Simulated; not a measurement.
**Geometry relaxation of GaAs (part 1 of 2)**

System: GaAs (2 atoms in the cell).
Method: DFT PBE, scalar-relativistic, plane waves, PAW, no spin polarisation.

The structure derives from an entry of the Crystallography Open Database. It belongs to a series of runs on one base structure; here: relaxed at 30 GPa.

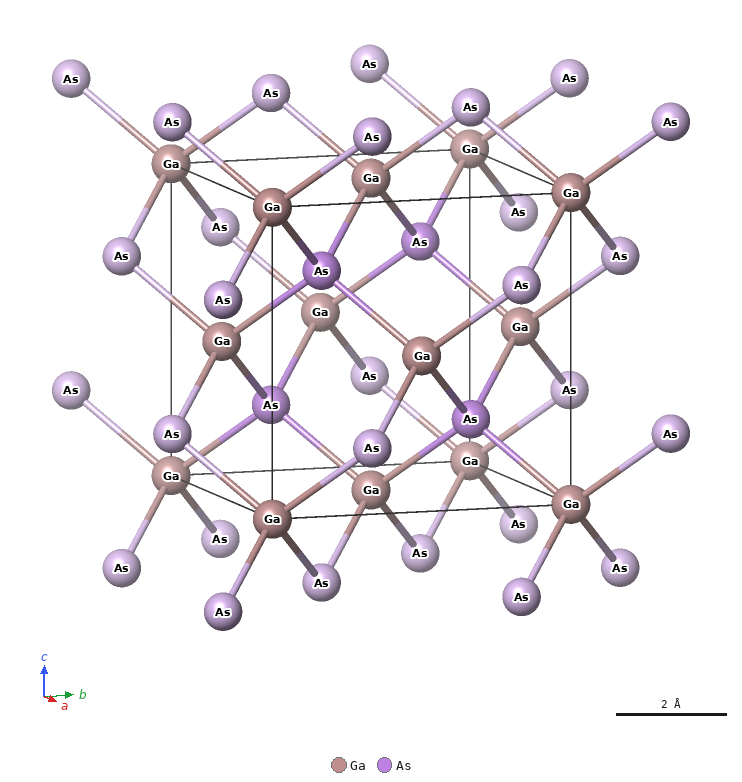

**Figure 1.** The structure as given in the input (ball-and-stick view of the cell 4 times as large as that of the calculation, set on its symmetry axes, seen slightly off an axis; neighbours outside the cell are drawn fainter).

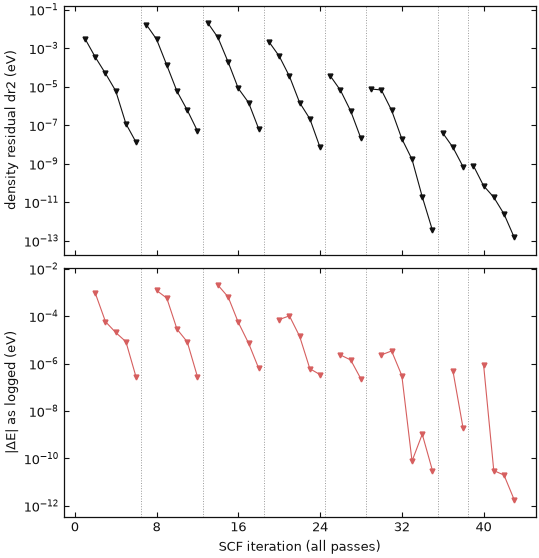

**Figure 2.** Convergence of the self-consistent field: density residual dr2 and size of the energy change against the SCF iteration. The dotted lines part the SCF passes of the relaxation: geometry steps, rejected trials and re-solves on a re-selected basis. The 8 passes take 3 to 7 iterations each, 43 in all.

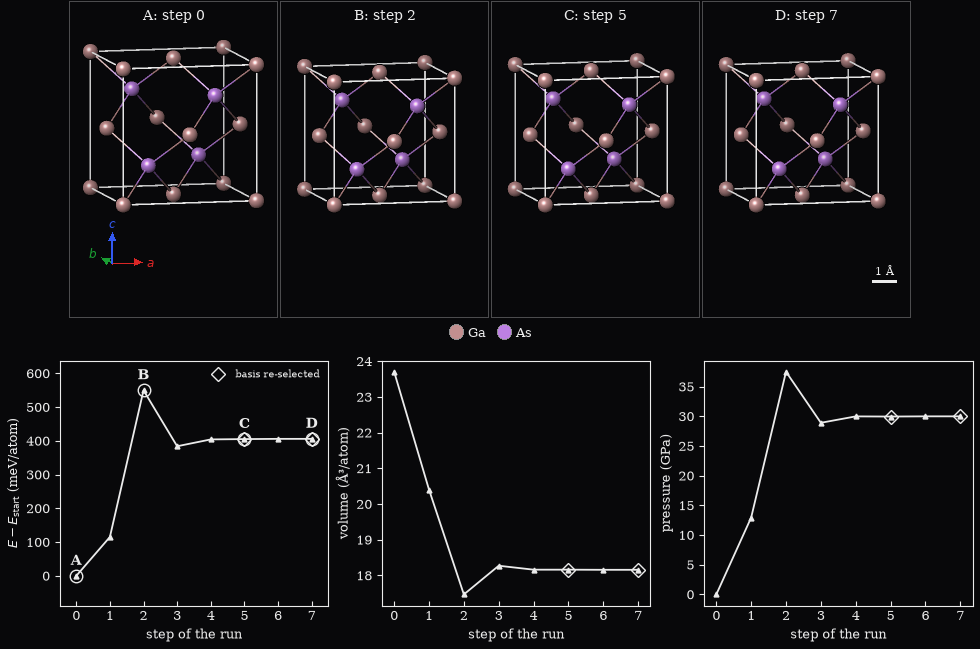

**Figure 3.** Frames of the relaxation (ball-and-stick view of the cell 4 times as large as that of the calculation, set on its symmetry axes, seen slightly off an axis) above the curves, on which the letters mark them (the first geometry is step 0 here and step 1 in the log).

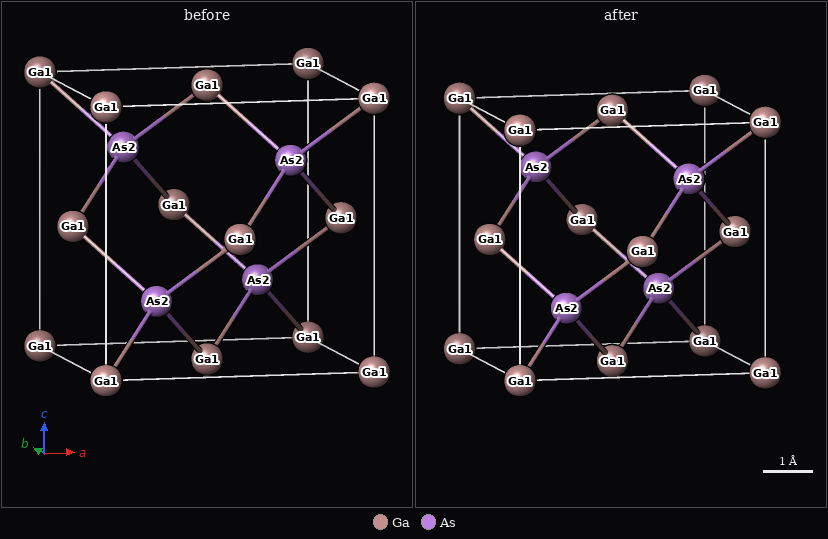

**Figure 4.** Before (left) and after (right) the relaxation, at one scale (ball-and-stick view of the cell 4 times as large as that of the calculation, set on its symmetry axes, seen slightly off an axis). The energy rises by 406 meV per atom in 5 geometry steps. With the target pressure of 30 GPa, the enthalpy E + pV changes by −633 meV per atom. All forces vanish by symmetry, so only the cell relaxes. Pressure: 0.00 GPa at the start and 30.00 GPa at the end. 1 further SCF at an unchanged geometry re-selected the plane-wave basis for the new cell. No atom moves by more than 0.005 Å relative to the cell. Cell: a = b = c 5.745 → 5.257 Å (−8.5 %). Volume −23.4 %. Among the contacts that change: Ga1–As2 2.488 → 2.276 Å. The space group stays F-43m (No. 216). The energy change given includes the shifts at the re-selections in mid-walk, which come without any move. A last SCF at the same geometry on a re-selected plane-wave basis shifts the energy by +0.0 meV per atom. (Atoms are counted from 1 in the order of the input.)

The input and output of the run follow.

**The input**
```yaml
crystal:
  lattice:
    - [0.0, 2.8726922755, 2.8726922755]
    - [2.8726922755, 0.0, 2.8726922755]
    - [2.8726922755, 2.8726922755, 0.0]
  atoms:
    - { symbol: Ga, position: [0.0, 0.0, 0.0] }
    - { symbol: As, position: [0.75, 0.75, 0.75] }
basis:
  ecutwfc: 420
kpoints:
  mp_grid: { grid: [12, 12, 12] }
hamiltonian:
  xc: pbe
scf:
  occupations: { method: gaussian, width: 0.02 }
output:
  forces: true
  stress: true
  eigenvalues: true
relax:
  adjacent_minimum: "off"
  f_tol: 0.001
  max_steps: 60
  cell: { stress_tol: 0.02, p_target: 30.0 }
```

Run as:
```bash
dft run input.yaml --threads 1 --pin off --max-ram 3072MiB --backend cpu --events-out ev --progress --plain --runs-dir out
```

**Output**
```
Engine: dft, x86_64-unknown-linux-gnu
Pseudopotentials: kind: paw
Pseudopotential: Ga, paw, valence charge 13, recommended cutoff 420 eV (normal), Ga.paw
Pseudopotential: As, paw, valence charge 15, recommended cutoff 420 eV (normal), As.paw
Functional definition: PBE
  parameter kappa = 0.804
  parameter beta = 0.06672455060314922
  exchange = pbe_x(kappa = kappa, mu = beta*pi^2/3)
  correlation = pbe_c(beta = beta)
Crystal: 2 atoms, lattice volume = 47.413 Å³
Basis set: ecut = 420 eV, 941 PW (Γ), exchange–correlation on 60×60×60 points (8 copies of the dense FFT grid, shifted against one another)
Bands: 18, of which v1, the nominal top of the filled ones, is band 14 counted from 1 (13 counted from 0)
Symmetry: 24 space group operations
Space group: F-43m (ITA 216), of the structure as read, at distance tolerance 3.6e-5 Å
k-points: 72 of 1728 (time reversal used)
Non-local potential: Ga, projectors of the file, l = 0: 2, l = 1: 2, l = 2: 3, l = 3: 1
Non-local potential: As, projectors of the file, l = 0: 2, l = 1: 2, l = 2: 3, l = 3: 1
PAW form: soft (Blöchl's): semilocal exchange-correlation on the pseudo side does not see the compensation charge
PAW one-centre angular grid: Ga, 590 points (default); XC on 64 Gauss nodes
PAW one-centre angular grid: As, 590 points (default); XC on 64 Gauss nodes
Initial density: superposition of atomic densities (neutral atoms: chi_scale 0, normalization atom), corrected by the library's trained network
Initial wavefunctions: pseudopotential atomic-orbital guess
Functional: x = pbe(κ = 0.804, μ = 0.2195149727645171), c = pbe(β = 0.06672455060314922)
SCF iter   1: F=—  HF=-8639.861616 eV  |F-HF|=—  |Δ(HF+E_count)|=         —  Δρ=1.94e-3  dr2=3.12e-3  ethr=1.77e-3  ⟨swp⟩=6.0  Hψ=6019  notcnv=0
preconditioner: auto → none  [insulator: Δε(μ)=0.150 eV  Ē_g=15.262 eV  σ=0.020 eV  W_gap=1.00  n_scr=14 (ndim 8)  ℏωp=22.9 eV  f_vac=0.103  D(μ)=0.00/eV (n_scr^D=0)  ε∞_Penn≈3.2]
SCF iter   2: F=—  HF=-8639.860668 eV  |F-HF|=—  |Δ(HF+E_count)|=   9.48e-4  Δρ=8.69e-4  dr2=3.49e-4  ethr=1.12e-5  ⟨swp⟩=2.0  Hψ=2808  notcnv=0
SCF iter   3: F=—  HF=-8639.860608 eV  |F-HF|=—  |Δ(HF+E_count)|=   5.94e-5  Δρ=2.91e-4  dr2=4.93e-5  ethr=1.25e-6  ⟨swp⟩=2.0  Hψ=2144  notcnv=0
SCF iter   4: F=—  HF=-8639.860629 eV  |F-HF|=—  |Δ(HF+E_count)|=   2.07e-5  Δρ=1.14e-4  dr2=6.16e-6  ethr=1.76e-7  ⟨swp⟩=2.0  Hψ=1944  notcnv=0
SCF iter   5: F=—  HF=-8639.860638 eV  |F-HF|=—  |Δ(HF+E_count)|=   8.46e-6  Δρ=1.97e-5  dr2=1.21e-7  ethr=2.20e-8  ⟨swp⟩=2.0  Hψ=1944  notcnv=0
SCF iter   6: F=-8639.860638 eV  HF=-8639.860638 eV  |F-HF|=2.04e-9  |Δ(HF+E_count)|=   2.67e-7  Δρ=5.07e-6  dr2=1.30e-8  ethr=3.57e-10  ⟨swp⟩=5.0  Hψ=5853  notcnv=0
SCF 1 converged in 6 iterations: F = -8639.860638 eV  dr2 = 1.30e-8
  greatest PAW one-centre occupation: 0.999 electrons in one spin orbital (limit 2), on the As atom at site 1 (counted from 0), in its partial waves of l = 2
relax step   1: F+E_penalty+E_count = -8639.86063782 eV  Δ(F+E_penalty+E_count) = +0.000e0 eV  max|allowed force component| = 1.203e-16 eV/Å  Δτ_max = 0.0000 Å  P = +0.002 GPa  Ω = 47.413 Å³  (6 SCF iters, dr2 threshold 1.00e-7 eV, accepted)
Crystal: 2 atoms, lattice volume = 40.811 Å³
Basis set: ecut = 420 eV, 821 PW (Γ), exchange–correlation on 60×60×60 points (8 copies of the dense FFT grid, shifted against one another)
Initial density: handed on by an earlier stage of this run
Initial wavefunctions: those handed on with the density
iter 1 solved again at ethr=5.98e-5 eV; its pass at ethr=3.10e-3 eV (dr2=1.68e-2 eV) is discarded
SCF iter   1: F=—  HF=-8639.630745 eV  |F-HF|=—  |Δ(HF+E_count)|=         —  Δρ=5.91e-3  dr2=1.69e-2  ethr=5.98e-5  ⟨swp⟩=1.0  Hψ=7682  notcnv=0
preconditioner: auto → none  [insulator: Δε(μ)=1.276 eV  Ē_g=16.017 eV  σ=0.020 eV  W_gap=1.00  n_scr=14 (ndim 8)  ℏωp=24.7 eV  f_vac=0.025  D(μ)=0.00/eV (n_scr^D=0)  ε∞_Penn≈3.4]
SCF iter   2: F=—  HF=-8639.629518 eV  |F-HF|=—  |Δ(HF+E_count)|=   1.23e-3  Δρ=2.78e-3  dr2=2.93e-3  ethr=5.98e-5  ⟨swp⟩=2.6  Hψ=1793  notcnv=0
SCF iter   3: F=—  HF=-8639.630103 eV  |F-HF|=—  |Δ(HF+E_count)|=   5.85e-4  Δρ=4.94e-4  dr2=1.33e-4  ethr=1.05e-5  ⟨swp⟩=3.0  Hψ=2412  notcnv=0
SCF iter   4: F=—  HF=-8639.630074 eV  |F-HF|=—  |Δ(HF+E_count)|=   2.86e-5  Δρ=1.62e-4  dr2=5.81e-6  ethr=4.74e-7  ⟨swp⟩=2.0  Hψ=2309  notcnv=0
SCF iter   5: F=—  HF=-8639.630083 eV  |F-HF|=—  |Δ(HF+E_count)|=   8.36e-6  Δρ=4.85e-5  dr2=6.20e-7  ethr=2.07e-8  ⟨swp⟩=2.0  Hψ=1944  notcnv=0
SCF iter   6: F=-8639.630082 eV  HF=-8639.630082 eV  |F-HF|=5.11e-10  |Δ(HF+E_count)|=   2.83e-7  Δρ=1.30e-5  dr2=5.11e-8  ethr=7.14e-10  ⟨swp⟩=5.3  Hψ=5799  notcnv=0
SCF 2 converged in 6 iterations: F = -8639.630082 eV  dr2 = 5.11e-8
relax step   2: F+E_penalty+E_count = -8639.63008248 eV  Δ(F+E_penalty+E_count) = +2.306e-1 eV  max|allowed force component| = 2.761e-17 eV/Å  Δτ_max = 0.0000 Å  P = +12.959 GPa  Ω = 40.811 Å³  energy of the carried Pulay correction = +1.422e-3 eV  (6 SCF iters, dr2 threshold 2.00e-7 eV, accepted)
Crystal: 2 atoms, lattice volume = 34.938 Å³
Basis set: ecut = 420 eV, 701 PW (Γ), exchange–correlation on 60×60×60 points (8 copies of the dense FFT grid, shifted against one another)
iter 1 solved again at ethr=7.52e-5 eV; its pass at ethr=3.10e-3 eV (dr2=2.11e-2 eV) is discarded
SCF iter   1: F=—  HF=-8638.762349 eV  |F-HF|=—  |Δ(HF+E_count)|=         —  Δρ=7.71e-3  dr2=2.13e-2  ethr=7.52e-5  ⟨swp⟩=1.3  Hψ=7901  notcnv=0
preconditioner: auto → none  [insulator: Δε(μ)=0.891 eV  Ē_g=16.877 eV  σ=0.020 eV  W_gap=1.00  n_scr=14 (ndim 8)  ℏωp=26.7 eV  f_vac=0.005  D(μ)=0.00/eV (n_scr^D=0)  ε∞_Penn≈3.5]
SCF iter   2: F=—  HF=-8638.760280 eV  |F-HF|=—  |Δ(HF+E_count)|=   2.07e-3  Δρ=3.58e-3  dr2=3.66e-3  ethr=7.52e-5  ⟨swp⟩=2.5  Hψ=2074  notcnv=0
SCF iter   3: F=—  HF=-8638.760939 eV  |F-HF|=—  |Δ(HF+E_count)|=   6.59e-4  Δρ=6.57e-4  dr2=1.96e-4  ethr=1.31e-5  ⟨swp⟩=2.9  Hψ=2377  notcnv=0
SCF iter   4: F=—  HF=-8638.760884 eV  |F-HF|=—  |Δ(HF+E_count)|=   5.50e-5  Δρ=2.18e-4  dr2=8.24e-6  ethr=7.01e-7  ⟨swp⟩=2.0  Hψ=2565  notcnv=0
SCF iter   5: F=—  HF=-8638.760891 eV  |F-HF|=—  |Δ(HF+E_count)|=   7.38e-6  Δρ=8.30e-5  dr2=1.53e-6  ethr=2.94e-8  ⟨swp⟩=2.0  Hψ=1944  notcnv=0
SCF iter   6: F=-8638.760892 eV  HF=-8638.760892 eV  |F-HF|=6.42e-8  |Δ(HF+E_count)|=   6.29e-7  Δρ=1.86e-5  dr2=6.46e-8  ethr=7.14e-10  ⟨swp⟩=3.6  Hψ=6156  notcnv=0
SCF 3 converged in 6 iterations: F = -8638.760892 eV  dr2 = 6.46e-8
relax step   3: F+E_penalty+E_count = -8638.76089213 eV  Δ(F+E_penalty+E_count) = +8.692e-1 eV  max|allowed force component| = 8.153e-17 eV/Å  Δτ_max = 0.0000 Å  P = +37.508 GPa  Ω = 34.938 Å³  energy of the carried Pulay correction = +2.879e-3 eV  (6 SCF iters, dr2 threshold 2.00e-7 eV, accepted)
Crystal: 2 atoms, lattice volume = 36.546 Å³
Basis set: ecut = 420 eV, 725 PW (Γ), exchange–correlation on 60×60×60 points (8 copies of the dense FFT grid, shifted against one another)
iter 1 solved again at ethr=7.69e-6 eV; its pass at ethr=3.10e-3 eV (dr2=2.15e-3 eV) is discarded
SCF iter   1: F=—  HF=-8639.092307 eV  |F-HF|=—  |Δ(HF+E_count)|=         —  Δρ=2.47e-3  dr2=2.17e-3  ethr=7.69e-6  ⟨swp⟩=1.5  Hψ=7755  notcnv=0
preconditioner: auto → none  [insulator: Δε(μ)=0.981 eV  Ē_g=16.610 eV  σ=0.020 eV  W_gap=1.00  n_scr=14 (ndim 8)  ℏωp=26.1 eV  f_vac=0.041  D(μ)=0.00/eV (n_scr^D=0)  ε∞_Penn≈3.5]
SCF iter   2: F=—  HF=-8639.092234 eV  |F-HF|=—  |Δ(HF+E_count)|=   7.29e-5  Δρ=1.12e-3  dr2=3.93e-4  ethr=7.69e-6  ⟨swp⟩=2.0  Hψ=1799  notcnv=0
SCF iter   3: F=—  HF=-8639.092338 eV  |F-HF|=—  |Δ(HF+E_count)|=   1.04e-4  Δρ=2.79e-4  dr2=3.55e-5  ethr=1.40e-6  ⟨swp⟩=3.0  Hψ=2592  notcnv=0
SCF iter   4: F=—  HF=-8639.092324 eV  |F-HF|=—  |Δ(HF+E_count)|=   1.43e-5  Δρ=9.21e-5  dr2=1.51e-6  ethr=1.27e-7  ⟨swp⟩=2.0  Hψ=2304  notcnv=0
SCF iter   5: F=—  HF=-8639.092324 eV  |F-HF|=—  |Δ(HF+E_count)|=   6.14e-7  Δρ=3.32e-5  dr2=2.18e-7  ethr=7.14e-10  ⟨swp⟩=5.8  Hψ=5923  notcnv=0
SCF iter   6: F=-8639.092324 eV  HF=-8639.092324 eV  |F-HF|=1.28e-8  |Δ(HF+E_count)|=   3.46e-7  Δρ=5.92e-6  dr2=7.12e-9  ethr=7.14e-10  ⟨swp⟩=5.0  Hψ=5376  notcnv=0
SCF 4 converged in 6 iterations: F = -8639.092324 eV  dr2 = 7.12e-9
relax step   4: F+E_penalty+E_count = -8639.09232449 eV  Δ(F+E_penalty+E_count) = -3.314e-1 eV  max|allowed force component| = 4.568e-17 eV/Å  Δτ_max = 0.0000 Å  P = +28.913 GPa  Ω = 36.546 Å³  energy of the carried Pulay correction = +2.460e-3 eV  (6 SCF iters, dr2 threshold 2.00e-7 eV, accepted)
Crystal: 2 atoms, lattice volume = 36.326 Å³
iter 1 solved again at ethr=1.23e-7 eV; its pass at ethr=3.10e-3 eV (dr2=3.44e-5 eV) is discarded
```

Time and hardware: the PBE cell relaxation behind this (2 atoms in its input) took 67 s (wall time) on one thread of Intel Xeon Platinum 8488C (Sapphire Rapids), with a peak memory of 0.46 GiB. The host was shared, so the time is rough. The program was a development build.
